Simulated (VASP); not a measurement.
# How the atoms of CsCaF₃ vibrate

CsCaF₃ in the cubic space group Pm3̄m, with a = 4.416 Å. The arrows show how the atoms move in three of the vibrations at the zone centre; half a period later all arrows turn round. Modes computed with LDA in VASP (8 × 8 × 8 k-points), at the computed lattice constants.

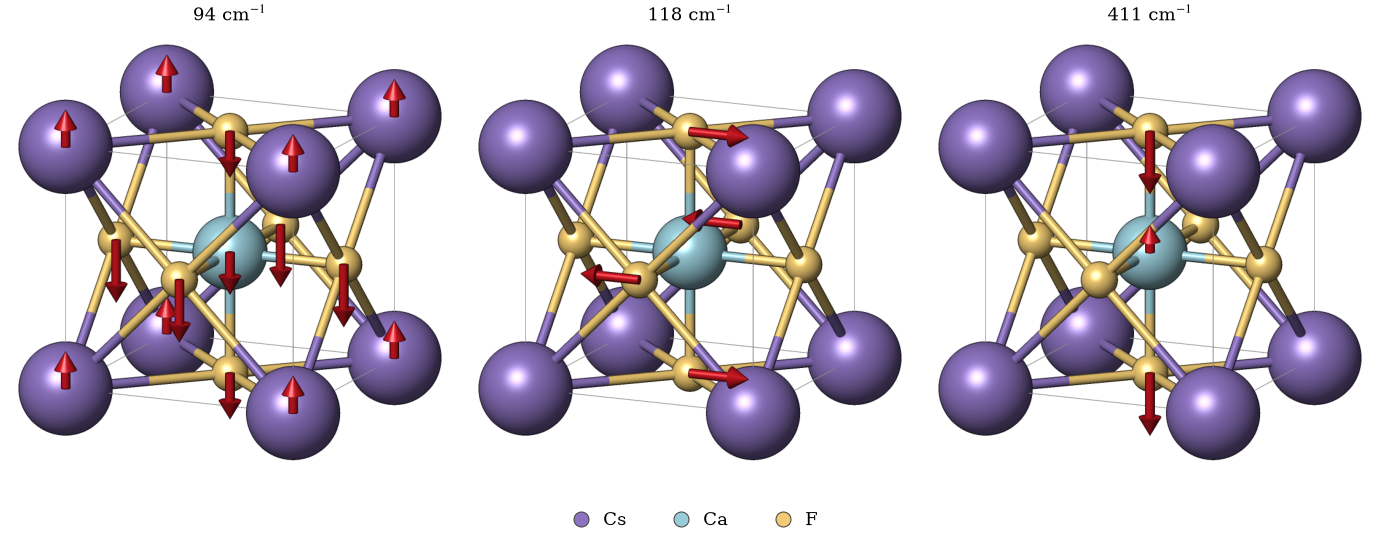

- The mode at 94 cm⁻¹ is threefold, so the motion can also point elsewhere; in it F has 42 % of the kinetic energy. It absorbs infrared light.
- The mode at 118 cm⁻¹ is threefold, so the motion can also point elsewhere; in it the Cs atom and the Ca atom stay at rest and the F atoms move. It absorbs no infrared light.
- The mode at 411 cm⁻¹ is threefold, so the motion can also point elsewhere; in it only Ca and F atoms move.
- For polar vibrations these are the transverse frequencies; the longitudinal partner, which the crystal's own electric field lifts, lies higher.

Run time: 3.1 min on 8 MPI ranks of Intel Xeon 6975P-C (Granite Rapids), shared host (VASP, DFPT phonons and dielectric response, LDA, CsCaF3, 5 atoms, k-mesh 8×8×8, cutoff 560 eV).
